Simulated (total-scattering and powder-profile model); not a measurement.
# Phase fractions by powder diffraction: VClO and VO₂

Simulated scans for Cu Kα₁ radiation of powders mixed from VClO (Pmmn) and VO₂ (Pnnm). The ticks mark the lines of each phase that reach 3 % of its strongest.

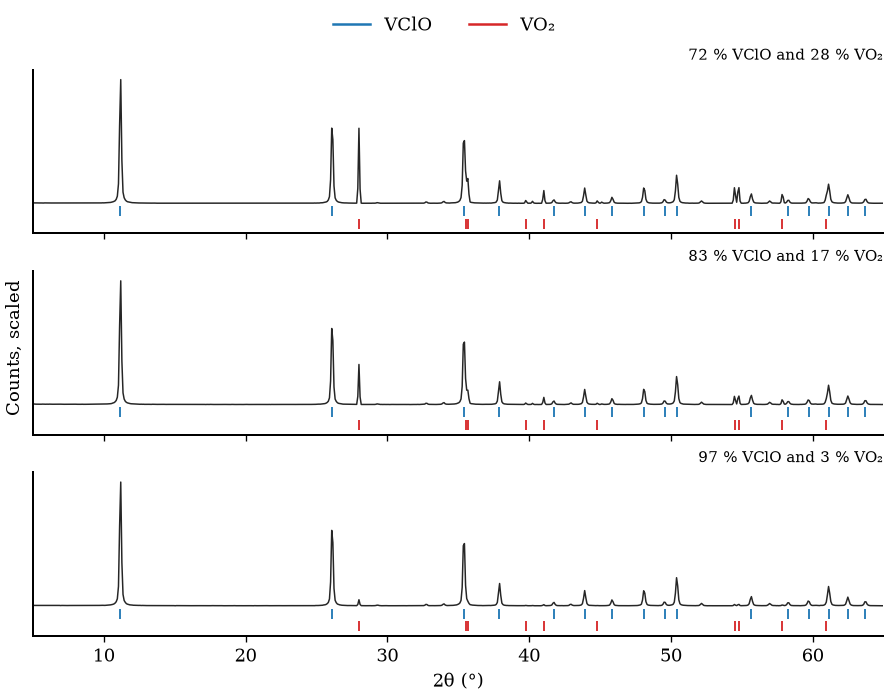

With 3 % by weight, VO₂ shows itself at 28.0° by (110), which reaches 5 % of the highest peak. Equal weights don't give equal lines: heights depend on what each structure scatters, on how many lines share it, and on how wide the lines are.
